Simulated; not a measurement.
# SrSnO₃: electron bands

SrSnO₃, cubic, space group Pm3̄m (No. 221), a = 4.025 Å. The plot shows bands computed with LDA (a plane-wave cutoff of 420 eV and 6 × 6 × 6 k-points). Dots are the computed points. Zero is the top of the valence band.

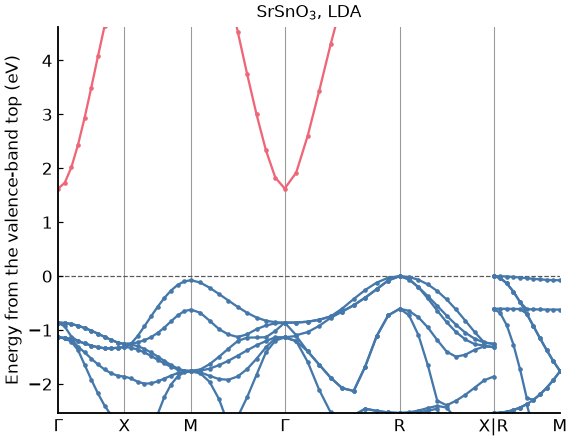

On the lines shown, the highest filled state is at R, the lowest empty one at Γ. The gap between them is 1.62 eV and indirect; the smallest vertical gap is 2.49 eV, at Γ. Gaps from LDA tend to fall short of measured ones, often by a third or more. The run leaves out spin–orbit coupling, which for Sn splits and shifts bands noticeably.

Measured cost: 6.3 s on 1 × NVIDIA H100 80GB HBM3 (shared by up to 6 runs) with 3 threads of AMD EPYC 7R13 (Zen 3), shared host (SCF and bands, LDA, SrSnO3, 5 atoms, k-mesh 6×6×6, cutoff 420 eV).
